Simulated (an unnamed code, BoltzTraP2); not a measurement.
# BaS: band edges, effective masses and transport

Wanted: the gap, valleys, effective masses and constant-relaxation-time transport of BaS.

Method: DFT PBE, scalar-relativistic, plane waves, PAW, in the unnamed code.

### Step 1. The starting structure

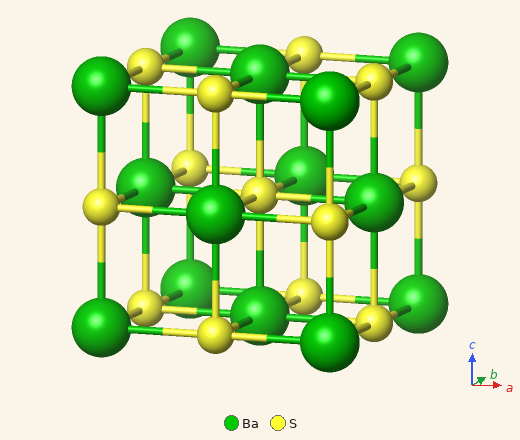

Start, viewed slightly off an axis; barium green, sulfur yellow. This picture shows the conventional cell, with its axes. Some periodic images of atoms are drawn too.

Structure file:

```cif
data_structure
_symmetry_space_group_name_H-M 'P 1'
_symmetry_Int_Tables_number 1
_cell_length_a 4.5166
_cell_length_b 4.5166
_cell_length_c 4.5166
_cell_angle_alpha 60.000
_cell_angle_beta 60.000
_cell_angle_gamma 60.000
_cell_volume 65.15
loop_
_atom_site_label
_atom_site_type_symbol
_atom_site_fract_x
_atom_site_fract_y
_atom_site_fract_z
_atom_site_occupancy
Ba1 Ba 0.00000 0.00000 0.00000 1
S2 S 0.50000 0.50000 0.50000 1
```

### Step 2. A first look on a coarse mesh

A coarse mesh with broad smearing shows cheaply whether there is a gap and how far the cell is from rest. The later settings follow from it.

Input file input.yaml:

```yaml
crystal:
  lattice:
    - [0.0, 3.19375, 3.19375]
    - [3.19375, 0.0, 3.19375]
    - [3.19375, 3.19375, 0.0]
  atoms:
    - { symbol: Ba, position: [0.0, 0.0, 0.0] }
    - { symbol: S, position: [0.5, 0.5, 0.5] }
kpoints:
  mp_grid: { grid: [6, 6, 6] }
hamiltonian:
  xc: pbe
scf:
  occupations: { method: gaussian, width: 0.1 }
output:
  forces: true
  stress: true
  eigenvalues: true
```

Run with:

```console
dft run input.yaml --threads 2 --pin off --max-ram 5120MiB --backend cpu --events-out ev --progress --plain --runs-dir out
```

Numbers of over 12 decimals in the logs are rounded to 6 here.

Output:

```text
Engine: dft, x86_64-unknown-linux-gnu
Pseudopotentials: kind: paw
Pseudopotential: Ba, paw, valence charge 10, recommended cutoff 420 eV (normal), Ba.paw
Pseudopotential: S, paw, valence charge 6, recommended cutoff 420 eV (normal), S.paw
Functional definition: PBE
  parameter kappa = 0.804
  parameter beta = 0.066725
  exchange = pbe_x(kappa = kappa, mu = beta*pi^2/3)
  correlation = pbe_c(beta = beta)
Crystal: 2 atoms, lattice volume = 65.153 Å³
Basis set: ecut = 420 eV, 1243 PW (Γ), exchange–correlation on 64×64×64 points (8 copies of the dense FFT grid, shifted against one another)
Bands: 12, of which v1, the nominal top of the filled ones, is band 8 counted from 1 (7 counted from 0)
Symmetry: 48 space group operations
Space group: Fm-3m (ITA 225), of the structure as read, at distance tolerance 4.0e-5 Å
k-points: 16 of 216
Non-local potential: Ba, projectors of the file, l = 0: 3, l = 1: 2, l = 2: 2, l = 3: 2
Non-local potential: S, projectors of the file, l = 0: 2, l = 1: 2, l = 2: 2
PAW form: soft (Blöchl's): semilocal exchange-correlation on the pseudo side does not see the compensation charge
PAW one-centre angular grid: Ba, 194 points (default); XC on 64 Gauss nodes
PAW one-centre angular grid: S, 110 points (default); XC on 64 Gauss nodes
Initial density: superposition of atomic densities (neutral atoms: chi_scale 0, normalization atom), corrected by the library's trained network
Initial wavefunctions: pseudopotential atomic-orbital guess
Functional: x = pbe(κ = 0.804, μ = 0.219515), c = pbe(β = 0.066725)
SCF iter   1: F=—  HF=-6855.861125 eV  |F-HF|=—  |Δ(HF+E_count)|=         —  Δρ=6.73e-4  dr2=7.03e-4  ethr=1.77e-3  ⟨swp⟩=8.4  Hψ=1487  notcnv=0
preconditioner: auto → none  [insulator: Δε(μ)=2.178 eV  Ē_g=11.940 eV  σ=0.100 eV  W_gap=1.00  n_scr=14 (ndim 8)  ℏωp=17.2 eV  f_vac=0.000  D(μ)=0.00/eV (n_scr^D=0)  ε∞_Penn≈3.1]
SCF iter   2: F=—  HF=-6855.860773 eV  |F-HF|=—  |Δ(HF+E_count)|=   3.51e-4  Δρ=2.07e-4  dr2=2.10e-5  ethr=4.39e-6  ⟨swp⟩=2.3  Hψ=433  notcnv=0
SCF iter   3: F=—  HF=-6855.860783 eV  |F-HF|=—  |Δ(HF+E_count)|=   9.80e-6  Δρ=9.26e-5  dr2=3.74e-6  ethr=1.31e-7  ⟨swp⟩=2.3  Hψ=294  notcnv=0
iter 4 did not close the SCF: its close was put off for the readings that it lacked (scf_convergence_deferred on its scf_iter line)
SCF iter   4: F=-6855.860788 eV  HF=-6855.860788 eV  |F-HF|=3.01e-8  |Δ(HF+E_count)|=   4.93e-6  Δρ=7.97e-6  dr2=4.89e-8  ethr=2.33e-8  ⟨swp⟩=2.9  Hψ=326  notcnv=0
iter 5 did not close the SCF: its close was put off for the readings that it lacked (scf_convergence_deferred on its scf_iter line)
SCF iter   5: F=-6855.860788 eV  HF=-6855.860788 eV  |F-HF|=2.66e-10  |Δ(HF+E_count)|=   4.69e-8  Δρ=2.32e-6  dr2=3.58e-9  ethr=3.06e-10  ⟨swp⟩=2.8  Hψ=313  notcnv=0
SCF iter   6: F=-6855.860788 eV  HF=-6855.860788 eV  |F-HF|=5.00e-10  |Δ(HF+E_count)|=   1.52e-9  Δρ=6.85e-7  dr2=6.70e-10  ethr=2.24e-11  ⟨swp⟩=2.4  Hψ=723  notcnv=0
SCF 1 converged in 6 iterations: F = -6855.860788 eV  dr2 = 6.70e-10
  greatest PAW one-centre occupation: 0.955 electrons in one spin orbital (limit 2), on the Ba atom at site 0 (counted from 0), in its partial waves of l = 0
SCF converged after 6 iterations
Free energy (F): -6855.860788 eV
Harris-Foulkes:  -6855.860788 eV  (|F-HF|=5.00e-10)
Internal energy: -6855.860788 eV  (E = F + TS)
E sigma→0 (E₀):  -6855.860788 eV
Fermi energy:    6.893504 eV
--- Per-component energies (eV) ---
  E_band       = -50.914120
  E_kinetic    = 276.533558
  E_local      = -402.117371  (includes V_loc(G=0)·N_el)
  E_nonlocal   = 85.192232
  E_hartree    = 127.587251
  E_xc         = -266.704211
  E_vxc        = -224.986652  (∫ρ·V_xc dr)
  E_paw        = -5826.114683  (= ΣΔE_a)
  E_vpaw       = -40.710566  (= ΣTr[D̂ρ^β])
  E_aug_tail   = -0.000000  (compensation charges beyond the density's cutoff)
  E_ewald      = -850.237565
  E_smearing   = -0.000000  (= −TS)
  E_closure    = -0.000000  (closes the sum)
  Σ components = -6855.860788   (vs F -6855.860788, Δ=0.00e0)
--- Forces (eV/Å), atoms counted from 1 ---
  atom   1  Ba    -0.00000000     0.00000000    -0.00000000
  atom   2  S      0.00000000    -0.00000000    -0.00000000
  max |Σ_I F_I| component: 5.42e-30 eV/Å
--- Stress (GPa, compression-positive) ---
        0.835946       0.000000      -0.000000
       -0.000000       0.835946       0.000000
        0.000000      -0.000000       0.835946
  P = ⅓ Tr σ = 0.8359 GPa (8.359 kbar)
--- Band table (eV; the first three rows and the last of 16) ---
  k-point 0: bands = [... 4 lower, -4.4987, 5.7906, 5.7906, 5.7906, 9.4800, 9.7567, 9.7567, 9.7567]
  k-point 1: bands = [... 4 lower, -4.0097, 5.1718, 5.4757, 5.4757, 9.7561, 10.1428, 10.1428, 10.4390]
  k-point 2: bands = [... 4 lower, -3.4600, 4.2930, 4.9827, 4.9827, 10.2545, 11.1866, 11.1866, 11.8978]
  k-point 15: bands = [... 4 lower, -3.9748, 4.9472, 5.3350, 5.4636, 9.0414, 11.2951, 12.0527, 12.8147]
```

The job ended after 4.6 s (2 threads of Intel Xeon Platinum 8259CL at 2.50GHz (Skylake/Cascade Lake), shared host; peak memory 0.36 GiB).

In the SCF lines HF is the Harris–Foulkes energy and dr2 the Hartree energy of the density residual, in eV; the loop may stop once dr2 is under the threshold and the program's other checks hold. Hψ counts applications of the Hamiltonian.

This step gave:

| Quantity | Value |
| --- | --- |
| free energy | -6855.8608 eV |
| pressure | 0.8359 GPa |
| energy per atom | -3427.9304 eV |
| volume per atom | 32.58 Å³ |
| VBM k | 0, 0, 0 |
| CBM k | 0, -0.5, -0.5 |
| gap on the ground-state mesh | 2.206 eV |
| direct gap on the ground-state mesh | 2.311 eV |

The cell starts near rest (0.8 GPa), and the mesh shows a gap of 2.21 eV.

### Step 3. Relaxation

Gaps and masses hang on the geometry, which is therefore relaxed at this level first.

input.yaml, the sections that differ from step 2:

```yaml
kpoints:
  mp_grid: { grid: [8, 8, 8] }
scf:
  occupations: { method: gaussian, width: 0.02 }
relax:
  adjacent_minimum: "off"
  f_tol: 0.005
  max_steps: 80
  cell: { stress_tol: 0.05 }
# crystal, hamiltonian, output: as in step 2
```

Output:

```text
[...]
Crystal: 2 atoms, lattice volume = 65.153 Å³
Basis set: ecut = 420 eV, 1243 PW (Γ), exchange–correlation on 64×64×64 points (8 copies of the dense FFT grid, shifted against one another)
Bands: 12, of which v1, the nominal top of the filled ones, is band 8 counted from 1 (7 counted from 0)
Symmetry: 48 space group operations
[...]
k-points: 29 of 512
[...]
SCF iter   1: F=—  HF=-6855.861273 eV  |F-HF|=—  |Δ(HF+E_count)|=         —  Δρ=6.22e-4  dr2=5.97e-4  ethr=1.77e-3  ⟨swp⟩=10.0  Hψ=3009  notcnv=0
[...]
SCF iter   7: F=-6855.860928 eV  HF=-6855.860928 eV  |F-HF|=1.13e-8  |Δ(HF+E_count)|=   7.64e-8  Δρ=3.23e-6  dr2=1.42e-8  ethr=6.25e-10  ⟨swp⟩=4.6  Hψ=1170  notcnv=0
SCF 1 converged in 7 iterations: F = -6855.860928 eV  dr2 = 1.42e-8
[...]
relax step   1: F+E_penalty+E_count = -6855.86092832 eV  Δ(F+E_penalty+E_count) = +0.000e0 eV  max|allowed force component| = 4.552e-30 eV/Å  Δτ_max = 0.0000 Å  P = +0.834 GPa  Ω = 65.153 Å³  (7 SCF iters, dr2 threshold 1.00e-7 eV, accepted)
Crystal: 2 atoms, lattice volume = 66.772 Å³
Basis set: ecut = 420 eV, 1291 PW (Γ), exchange–correlation on 64×64×64 points (8 copies of the dense FFT grid, shifted against one another)
[...]
iter 1 solved again at ethr=1.64e-6 eV; its pass at ethr=3.10e-3 eV (dr2=2.62e-4 eV) is discarded
[...]
SCF iter   5: F=-6855.863885 eV  HF=-6855.863885 eV  |F-HF|=1.16e-8  |Δ(HF+E_count)|=   4.84e-7  Δρ=3.49e-6  dr2=7.77e-9  ethr=1.25e-9  ⟨swp⟩=6.9  Hψ=2069  notcnv=0
SCF 2 converged in 5 iterations: F = -6855.863885 eV  dr2 = 7.77e-9
relax step   2: F+E_penalty+E_count = -6855.86388541 eV  Δ(F+E_penalty+E_count) = -2.957e-3 eV  max|allowed force component| = 1.643e-30 eV/Å  Δτ_max = 0.0000 Å  P = -0.223 GPa  Ω = 66.772 Å³  energy of the carried Pulay correction = -1.586e-5 eV  (5 SCF iters, dr2 threshold 2.00e-7 eV, accepted)
Crystal: 2 atoms, lattice volume = 66.424 Å³
[...]
SCF iter   4: F=-6855.864140 eV  HF=-6855.864140 eV  |F-HF|=1.87e-8  |Δ(HF+E_count)|=   5.97e-7  Δρ=4.10e-6  dr2=1.41e-8  ethr=7.77e-10  ⟨swp⟩=4.2  Hψ=1662  notcnv=0
SCF 3 converged in 4 iterations: F = -6855.864140 eV  dr2 = 1.41e-8
relax step   3: F+E_penalty+E_count = -6855.86414000 eV  Δ(F+E_penalty+E_count) = -2.546e-4 eV  max|allowed force component| = 2.656e-29 eV/Å  Δτ_max = 0.0000 Å  P = -0.007 GPa  Ω = 66.424 Å³  energy of the carried Pulay correction = -1.248e-5 eV  (4 SCF iters, dr2 threshold 1.24e-7 eV, accepted)
[...]
SCF iter   1: F=—  HF=-6855.864160 eV  |F-HF|=—  |Δ(HF+E_count)|=         —  Δρ=6.72e-6  dr2=2.46e-8  ethr=1.81e-6  ⟨swp⟩=2.1  Hψ=3772  notcnv=0
eigensolver tolerance schedule: the retry pair's looser diagonalisation over-reported the residual by 11744.47 of it (diagonalisation noise at an unbounded share of the residual, at the tolerance the schedule requests for it); recorded, not acted on — ethr = c·dr2/N_el stays at c = 1.0e-1
[...]
SCF iter   2: F=—  HF=-6855.864152 eV  |F-HF|=—  |Δ(HF+E_count)|=   8.07e-6  Δρ=3.79e-6  dr2=8.43e-9  ethr=1.54e-10  ⟨swp⟩=3.1  Hψ=779  notcnv=0
[...]
SCF iter   6: F=-6855.864152 eV  HF=-6855.864152 eV  |F-HF|=5.46e-12  |Δ(HF+E_count)|=  2.27e-11  Δρ=6.96e-8  dr2=5.63e-12  ethr=1.00e-12  ⟨swp⟩=4.0  Hψ=1719  notcnv=0
SCF 4 converged in 6 iterations: F = -6855.864152 eV  dr2 = 5.63e-12
relax step   4: F+E_penalty+E_count = -6855.86415217 eV  Δ(F+E_penalty+E_count) = -1.217e-5 eV  max|allowed force component| = 3.629e-29 eV/Å  Δτ_max = 0.0000 Å  P = -0.007 GPa  Ω = 66.424 Å³  stress off target by 7.30e-3 GPa  SCF on the basis re-selected at this cell (its energy is not comparable with the rows above)  (6 SCF iters)
basis re-selected at this cell: Δ(F+E_penalty+E_count) = -1.217e-5 eV, ΔP = -0.000 GPa vs the last step (what re-selecting the basis moved, of the pressure what is left beyond the Pulay correction that the steps carried, after the strain that the cell walked since its last selection, with what the two solves' SCF thresholds leave and, on support functions, any second-order correction that the steps lacked; it is no m [...]
SCF converged after 6 iterations
Free energy (F): -6855.864152 eV
[...]
Internal energy: -6855.864152 eV  (E = F + TS)
E sigma→0 (E₀):  -6855.864152 eV
Fermi energy:    6.727214 eV
[...]
--- Stress (GPa, compression-positive) ---
       -0.007299       0.000000      -0.000000
       -0.000000      -0.007299      -0.000000
       -0.000000      -0.000000      -0.007299
  P = ⅓ Tr σ = -0.0073 GPa (-0.073 kbar)
--- Band table (eV; the first three rows and the last of 29) ---
  k-point 0: bands = [... 4 lower, -4.6532, 5.6104, 5.6104, 5.6104, 9.2022, 9.5695, 9.5695, 9.5695]
  k-point 1: bands = [... 4 lower, -4.3623, 5.2299, 5.4255, 5.4255, 9.5267, 9.7851, 9.7851, 9.8008]
  k-point 2: bands = [... 4 lower, -3.9257, 4.5360, 5.0520, 5.0520, 9.7183, 10.3920, 10.3920, 10.9620]
  k-point 28: bands = [... 4 lower, -4.0603, 4.5801, 5.1745, 5.1745, 9.8892, 9.8892, 11.8777, 12.4448]
--- Relaxed structure (3 steps of the walk, 3 accepted, 1 SCFs on fresh bases) ---
  F+E_penalty+E_count = -6855.86415217 eV   max|allowed force component| = 3.629e-29 eV/Å   (the final SCF, on the basis selected at the relaxed cell)
  cell:  # Å, volume = 66.4243 Å³
    - [0, 3.214393, 3.214393]
    - [3.214393, 0, 3.214393]
    - [3.214393, 3.214393, 0]
  atoms:
    - { symbol: Ba, position: [0, 0, 0] }
    - { symbol: S, position: [0.500000, 0.500000, 0.500000] }
```

Run time: 7.7 s. Hardware: 2 threads; peak memory 0.42 GiB; 11 s of CPU time.

Step by step:

| step | energy less that of the first step (eV) | largest force component (eV/Å) | pressure (GPa) | volume (Å³) |
| --- | --- | --- | --- | --- |
| 1 | 0.0000 | 0.0000 | 0.83 | 65.15 |
| 2 | -0.0030 | 0.0000 | -0.22 | 66.77 |
| 3 | -0.0032 | 0.0000 | -0.01 | 66.42 |
| 4* | -0.0032 | 0.0000 | -0.01 | 66.42 |

Relaxation steps marked * repeat the geometry before them on a plane-wave basis chosen anew for their cell, so energy and pressure can jump there.

Forces are held to the 48 operations that the run works with; a distortion that breaks them can't arise in this run.

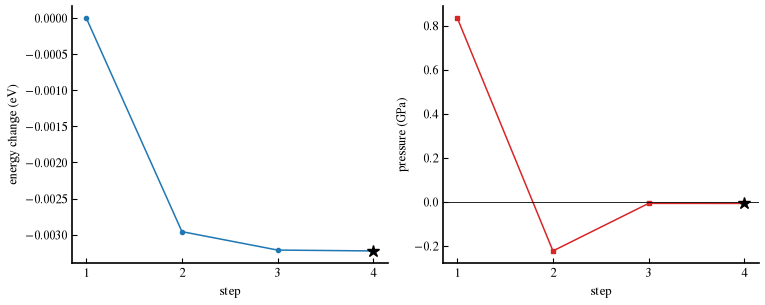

Energy and pressure along the relaxation. Stars mark steps on a basis chosen anew.

| conventional cell, symmetrised | before | after | change |
| --- | --- | --- | --- |
| a (Å) | 6.388 | 6.429 | +0.6 % |
| b (Å) | 6.388 | 6.429 | +0.6 % |
| c (Å) | 6.388 | 6.429 | +0.6 % |
| volume (Å³/atom) | 32.58 | 33.21 | +2.0 % |

The relaxed structure:

```
Ba S
1.0
     0.00000    3.21439    3.21439
     3.21439    0.00000    3.21439
     3.21439    3.21439    0.00000
Ba S
1 1
Direct
  0.00000 0.00000 0.00000
  0.50000 0.50000 0.50000
```

This step gave:

```yaml
free_energy: -6855.8642 eV
pressure: -0.007299 GPa
energy_per_atom: -3427.9321 eV
volume_per_atom: 33.21 Å³
gap_on_the_ground_state_mesh: 2.234 eV
direct_gap_on_the_ground_state_mesh: 2.350 eV
```

The relaxation ends with a pressure of -0.01 GPa.

### Step 4. Tighter thresholds

The runs that follow take small differences, which need a base closer to rest than an ordinary relaxation gives.

input.yaml, the sections that differ from step 3:

```yaml
crystal:
  lattice:
    - [0.0, 3.2143927454, 3.2143927454]
    - [3.2143927454, 0.0, 3.2143927454]
    - [3.2143927454, 3.2143927454, 0.0]
  atoms:
    - { symbol: Ba, position: [0.0, 0.0, 0.0] }
    - { symbol: S, position: [0.5, 0.5, 0.5] }
scf:
  occupations: { method: fixed }
relax:
  adjacent_minimum: "off"
  f_tol: 0.001
  max_steps: 60
  cell: { stress_tol: 0.01 }
# kpoints, hamiltonian, output: as in step 3
```

Output:

```text
[...]
Crystal: 2 atoms, lattice volume = 66.424 Å³
Basis set: ecut = 420 eV, 1291 PW (Γ), exchange–correlation on 64×64×64 points (8 copies of the dense FFT grid, shifted against one another)
Bands: 12, of which v1, the nominal top of the filled ones, is band 8 counted from 1 (7 counted from 0)
Symmetry: 48 space group operations
[...]
k-points: 29 of 512
[...]
k-point 28: bands = [... 4 lower, -4.0603, 4.5801, 5.1745, 5.1745, 9.8892, 9.8892, 11.8777, 12.4448]
--- Relaxed structure (1 steps of the walk, 1 accepted, 1 SCFs on fresh bases) ---
[...]
cell:  # Å, volume = 66.4243 Å³
    - [0.0, 3.2143927454, 3.2143927454]
    - [3.2143927454, 0.0, 3.2143927454]
    - [3.2143927454, 3.2143927454, 0.0]
  atoms:
    - { symbol: Ba, position: [0.0, 0.0, 0.0] }
    - { symbol: S, position: [0.500000, 0.500000, 0.500000] }
[key lines of the parts left out:]
SCF converged after 5 iterations
Free energy (F): -6855.864152 eV
Fermi energy:    5.610413 eV
P = ⅓ Tr σ = -0.0073 GPa (-0.073 kbar)
```

Elapsed: 2.2 s, on 2 threads; peak memory 0.4 GiB.

Little changed from the start: no atom moved by 0.005 Å and no cell edge by 0.1 %.

### Step 5. Band mesh and path

Transport needs the bands over the whole zone. They are solved at fixed density on 18×18×18 points, with empty bands.

input.yaml, the sections that differ from step 4:

```yaml
kpoints:
  mp_grid: { grid: [8, 8, 8] }
  band_path:
    path:
      - [[0.0, 0.0, 0.0], [0.5, 0.0, 0.5], [0.625, 0.25, 0.625]]
      - [[0.375, 0.375, 0.75], [0.0, 0.0, 0.0], [0.5, 0.5, 0.5], [0.5, 0.25, 0.75], [0.5, 0.0, 0.5]]
    npoints: 8
scf:
  occupations: { method: gaussian, width: 0.01 }
  n_extra_bands: 8
output:
  eigenvalues: true
  boltztrap: { nscf_kmesh: [18, 18, 18] }
checkpoint:
  read: start.run
  write: ck
  compress: false
  write_wavefunctions: false
  write_every: 100000
# crystal, hamiltonian: as in step 4
# relax: removed
```

Output:

```text
Warning: checkpoint.read: basis.xc_grid differs: saved 2, current 1 (points along each axis for each point of the dense box; where the key is left out runs that use forces, runs that use the stress, dielectric runs by a finite field, finite-displacement phonons, runs of phonons.displacement_patterns under a GGA or a meta-GGA, phonons by method: dfpt, dielectric runs by the response, runs on support functions, runs on [...]
[...]
Crystal: 2 atoms, lattice volume = 66.424 Å³
Basis set: ecut = 420 eV, 1291 PW (Γ)
Bands: 16, of which v1, the nominal top of the filled ones, is band 8 counted from 1 (7 counted from 0)
Symmetry: 48 space group operations
[...]
k-points: 29 of 512
[...]
SCF iter   3: F=-6855.864176 eV  HF=-6855.864176 eV  |F-HF|=5.03e-10  |Δ(HF+E_count)|=   1.23e-9  Δρ=6.85e-7  dr2=5.84e-10  ethr=2.35e-11  ⟨swp⟩=1.0  Hψ=1140  notcnv=0
SCF 1 converged in 3 iterations: F = -6855.864176 eV  dr2 = 5.84e-10
[...]
NSCF: frozen V_eff on 50 k-points
[...]
SCF converged after 3 iterations
Free energy (F): -6855.864176 eV
[...]
Internal energy: -6855.864176 eV  (E = F + TS)
E sigma→0 (E₀):  -6855.864176 eV
Fermi energy:    6.727230 eV
[...]
--- Band table (eV; the first three rows and the last of 29) ---
  k-point 0: bands = [... 4 lower, -4.6532, 5.6104, 5.6104, 5.6104, 9.2022, 9.5695, 9.5695, 9.5695, ... 4 higher]
  k-point 1: bands = [... 4 lower, -4.3623, 5.2299, 5.4255, 5.4255, 9.5268, 9.7851, 9.7851, 9.8009, ... 4 higher]
  k-point 2: bands = [... 4 lower, -3.9257, 4.5360, 5.0520, 5.0520, 9.7183, 10.3920, 10.3920, 10.9621, ... 4 higher]
  k-point 28: bands = [... 4 lower, -4.0603, 4.5801, 5.1745, 5.1745, 9.8892, 9.8892, 11.8777, 12.4448, ... 4 higher]
```

It took 4.4 s on 2 threads; peak memory 0.43 GiB.

The electronic bands at the labelled points (eV, zero at the Fermi level of the run; v1 is the highest filled band, c1 the lowest empty one):

| point | v3 | v2 | v1 | c1 | c2 | c3 | c4 |
| --- | --- | --- | --- | --- | --- | --- | --- |
| Γ | -1.12 | -1.12 | -1.12 | 2.48 | 2.84 | 2.84 | 2.84 |
| X | -1.59 | -1.23 | -1.23 | 1.12 | 4.86 | 4.88 | 6.38 |
| U | -1.99 | -1.66 | -1.60 | 2.23 | 4.75 | 5.44 | 5.56 |
| jump to K | -1.99 | -1.66 | -1.60 | 2.23 | 4.75 | 5.44 | 5.56 |
| Γ | -1.12 | -1.12 | -1.12 | 2.48 | 2.84 | 2.84 | 2.84 |
| L | -2.93 | -2.10 | -2.10 | 4.38 | 4.45 | 5.22 | 5.22 |
| W | -2.15 | -1.55 | -1.55 | 3.16 | 3.16 | 5.15 | 5.72 |
| X | -1.59 | -1.23 | -1.23 | 1.12 | 4.86 | 4.88 | 6.38 |

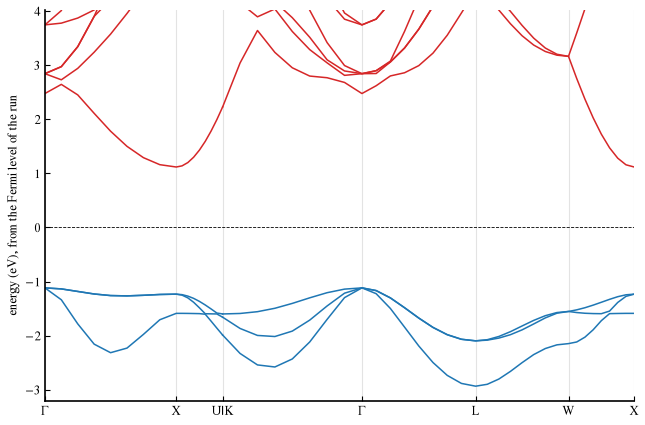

Electronic bands along the path; lines of filled and empty bands in two colours.

The path shows an indirect gap of 2.23 eV (valence top at Γ, conduction bottom at X). The least direct gap is 2.35 eV.

(Continued in part 2 of 2.)

[Launcher and loader lines and one remark on files are left out of these logs.]

[Logs are printed without paths, hosts, clocks, repeated set-up lines and the standing remarks that a program may print on its own settings, such as how far it seeks lower states.]

[Hosts, paths, dates, database ids (printed as entryN), source tags and the programs' standing remarks are cut or masked in the printed files.]
